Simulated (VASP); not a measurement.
# Bi2Te2Se with r2SCAN: from relaxation to properties, part 3 of 3

Aim: relax Bi2Te2Se with r2SCAN, compute its properties on that cell and hold them against experiment. The start is a computed cell from the Materials Project.

VASP 6.6.1; r2SCAN; plane waves and PAW (Bi_d, Te, Se).

So far, gap on the k-mesh (eV): step 2 (relaxing cell and atoms (r2SCAN)) 0.716; step 3 (density, ELF and potential (r2SCAN)) 0.716. The relaxed cell has a = 4.324, c = 31.749 Å (conventional setting).

**5. Total and projected DOS (r2SCAN) (continued)**

The density of states has structure finer than the step of the table below, so its rows give means over 1 eV, whole bins alone (the curve runs from -12.0 to 5.72 eV). Peaks (eV: height): total -1.2: 5.53, -1.0: 6.62, -0.6: 6.25, 2.3: 5.48; Te p -2.2: 1.21, -1.2: 1.50, -0.9: 1.82, -0.6: 1.77; Bi p -3.2: 0.863, 1.9: 1.53, 2.3: 1.67, 3.8: 1.58; Se p -3.2: 0.689, -1.0: 1.21, -0.6: 1.04, 3.8: 0.771; Bi s -11.4: 1.76, -9.9: 1.05, -0.6: 0.429.

States under -12.0 eV and over 5.7 eV are left out. Density of states against energy, zero at the valence-band top; means over each step; 7 of 8 lines; values in states/eV/cell:

```
energy (eV)  total     Te p    Bi p     Se p     Bi s     Te s     Te d
        -11   1.60   0.0153  0.0140  0.00543    0.585    0.406  0.00141
        -10   2.48   0.0166  0.0289   0.0117    0.716     1.01  0.00183
         -9   1.34  0.00889  0.0122   0.0104    0.480    0.464   7.2e-4
         -8  0.131  0.00113  5.5e-4   3.7e-4   0.0519   0.0388        0
         -7      0        0       0        0        0        0        0
         -6      0        0       0        0        0        0        0
         -5  0.867   0.0844   0.146    0.124   4.4e-4  0.00959  0.00152
         -4   2.41    0.288   0.401    0.351  0.00951   0.0179  0.00517
         -3   4.58    0.806   0.718    0.527   0.0327   0.0454   0.0103
         -2   3.93    0.962   0.555    0.330   0.0416   0.0351   0.0101
         -1   5.25     1.45   0.200    0.861    0.177   0.0195  0.00810
          0  0.911    0.276  0.0344    0.120   0.0664  0.00454   8.3e-4
          1  0.347   0.0457  0.0972  0.00261  0.00517   0.0107  0.00355
          2   4.17    0.663    1.25   0.0457   0.0246   0.0617   0.0532
          3   3.57    0.493    1.13    0.255   0.0208   0.0505   0.0565
          4   3.42    0.381   0.965    0.503  0.00784   0.0371   0.0682
          5   1.93    0.129   0.200    0.127  0.00263  0.00628   0.0674
```

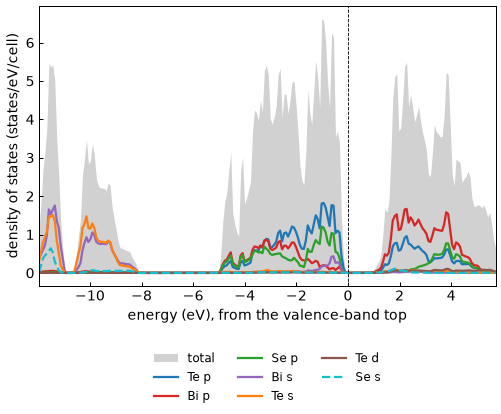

Density of states against energy.

The gap on this mesh is 0.71 eV. In the top eV of the valence band the largest shares in the PAW spheres are Te p 29 %, Se p 16 % and Bi s 6 %; in the lowest eV of the conduction band, Bi p 29 % and Te p 14 %. The rest lies in smaller channels or between the spheres.

**6. Zone-centre phonons (r2SCAN)**

Zone-centre modes test whether the atoms sit at a minimum within this cell. IBRION = 6 takes the force constants from differences of forces between displaced cells, so the forces must be tight.

The input, INCAR:

```
SYSTEM = Bi2Te2Se
PREC = Accurate
ENCUT = 400
EDIFF = 1E-08
NELM = 100
ISMEAR = 0
SIGMA = 0.05
LREAL = .FALSE.
ALGO = Normal
METAGGA = R2SCAN
LASPH = .TRUE.
NBANDS = 30
LORBIT = 11
LWAVE = .FALSE.
LCHARG = .FALSE.
KPAR = 4
IBRION = 6
NFREE = 2
POTIM = 0.015
ISIF = 2
NSW = 1
```

The input, POSCAR:

```
Bi2Te2Se
1.0
    2.1619484089      1.2482014959     10.5829682072
   -2.1619484089      1.2482014959     10.5829682072
    0.0000000000     -2.4964029917     10.5829682072
Bi Te Se
2 2 1
Direct
    0.6081859505      0.6081859505      0.6081859505
    0.3918140495      0.3918140495      0.3918140495
    0.2196261693      0.2196261693      0.2196261693
    0.7803738307      0.7803738307      0.7803738307
    0.0000000000      0.0000000000      0.0000000000
```

The input, KPOINTS:

```
Automatic mesh
0
Gamma
6 6 6
0 0 0
```

The projector-augmented-wave data sets are Bi_d, Te and Se (PBE family, release 64).

The run is started by

```sh
$ mpirun -np 4 vasp_std
```

Output:

```text
[... set-up lines as in an earlier step ...]
 entering main loop
       N       E                     dE             d eps       ncg     rms          rms(c)
DAV:   1     0.239787126475E+03    0.23979E+03   -0.19980E+04  1936   0.133E+03
DAV:   2    -0.150686367575E+03   -0.39047E+03   -0.37597E+03  2100   0.365E+02
DAV:   3    -0.192366015044E+03   -0.41680E+02   -0.40337E+02  2442   0.138E+02
DAV:   4    -0.194108852913E+03   -0.17428E+01   -0.17348E+01  2278   0.305E+01
[...]
DAV:  18    -0.183849393955E+03    0.12426E-07   -0.42390E-09  1134   0.480E-04    0.129E-04
DAV:  19    -0.183849393976E+03   -0.21058E-07   -0.11277E-09  1116   0.326E-04    0.364E-05
DAV:  20    -0.183849393979E+03   -0.28249E-08   -0.33021E-10  1086   0.153E-04
   1 F= -.18384939E+03 E0= -.18384939E+03  d E =-.186783E-15
 Found     6 degrees of freedom:
 Finite differences POTIM= 0.01500 DOF=   6
[...]
N       E                     dE             d eps       ncg     rms          rms(c)
DAV:   1    -0.183841528128E+03    0.78658E-02   -0.16119E+00  7502   0.590E+00    0.991E-02
DAV:   2    -0.183849035009E+03   -0.75069E-02   -0.40587E-02  8908   0.146E+00    0.492E-02
DAV:   3    -0.183849084832E+03   -0.49823E-04   -0.75137E-04  8444   0.248E-01    0.304E-02
DAV:   4    -0.183849094448E+03   -0.96160E-05   -0.66849E-05  8870   0.944E-02    0.142E-02
DAV:   5    -0.183849099398E+03   -0.49508E-05   -0.13002E-05  9762   0.303E-02    0.454E-03
DAV:   6    -0.183849099830E+03   -0.43163E-06   -0.10350E-06  7944   0.116E-02    0.212E-03
 hard stop encountered!  aborting job ...
 -----------------------------------------------------------------------------
|                                                                             |
|           W    W    AA    RRRRR   N    N  II  N    N   GGGG   !!!           |
|           W    W   A  A   R    R  NN   N  II  NN   N  G    G  !!!           |
|           W    W  A    A  R    R  N N  N  II  N N  N  G       !!!           |
|           W WW W  AAAAAA  RRRRR   N  N N  II  N  N N  G  GGG   !            |
|           WW  WW  A    A  R   R   N   NN  II  N   NN  G    G                |
|           W    W  A    A  R    R  N    N  II  N    N   GGGG   !!!           |
|                                                                             |
|     The electronic self-consistency was not achieved in the given           |
|     number of steps (NELM). The forces and other quantities evaluated       |
|     might not be reliable so examine the results carefully. If you find     |
|     spurious results, we suggest increasing NELM, if you were close to      |
|     convergence or switching to a different ALGO or adjusting the           |
|     density mixing parameters otherwise.                                    |
|                                                                             |
 -----------------------------------------------------------------------------

 soft stop encountered!  aborting job ...
```

Elapsed: 35 min, on 4 MPI ranks of AMD EPYC 7R43, shared host.

The run was stopped at its time limit, by a STOPCAR file.

More ranks or a longer limit would be the way on.

**7. Results**

* relaxed volume: 34.27 Å³/atom
* relaxed conventional cell a, b, c: 4.324, 4.324, 31.749 Å; angles 90.0, 90.0, 120.0°
* space group after relaxing, within 0.02 Å: R-3m (No. 166)
* gap among the points of the DOS mesh alone, an upper bound: 0.714 eV

In words: With r2SCAN, Bi2Te2Se relaxes to 34.27 Å³/atom in space group R-3m (held by the symmetry of the run). Not obtained: bands along the symmetry lines (r2SCAN), because the run hit its time limit. Not obtained: zone-centre phonons (r2SCAN), because the run hit its time limit. Spin-orbit coupling is left out, and with elements this heavy it would split and shift bands near the edges, and it can change the kind of a small gap. The bonds form layers, and without a dispersion term the spacing between them, and what depends on it, is unreliable. No search among competing phases was made, and a listed structure need not be the one stable at ambient conditions. All values are for a static lattice at zero temperature.

Computed beside measured:

| quantity | measured | r2SCAN |
| --- | --- | --- |
| lattice constant a (Å) | 4.3067 | 4.324 (+0.4 %) |
| lattice constant c (Å) | 30.0509 | 31.749 (+5.7 %) |

Measured values from arxiv:1112.1648 (2011).

**Verdict.** The lattice constant a is off by +0.4 %: good agreement. The lattice constant c is off by +5.7 %: a clear miss. The grades are ours: good and fair within 0.7 and 1.5 % for the lattice constant a and 0.8 and 2 % for the lattice constant c. For lattice constants the calculation has a static lattice, without zero-point motion or thermal expansion (measured at up to 300 K). As a rule both would widen the computed cell, so the excess over experiment is if anything larger than shown.

[Lines on the potential files, build, host, timing and source positions are cut from VASP's logs without a mark.]

[Logs are printed without paths, hosts, clocks, repeated set-up lines and the standing remarks that a program may print on its own settings, such as how far it seeks lower states.]

[Hosts, paths, dates, database ids (printed as entryN), source tags and the programs' standing remarks are cut or masked in the printed files.]

[A measured line is paired with the nearest computed mode of its activity, which favours agreement.]

[In band tables of VASP the shares of atoms and orbitals are scaled to a sum of 1 inside the atoms' spheres.]
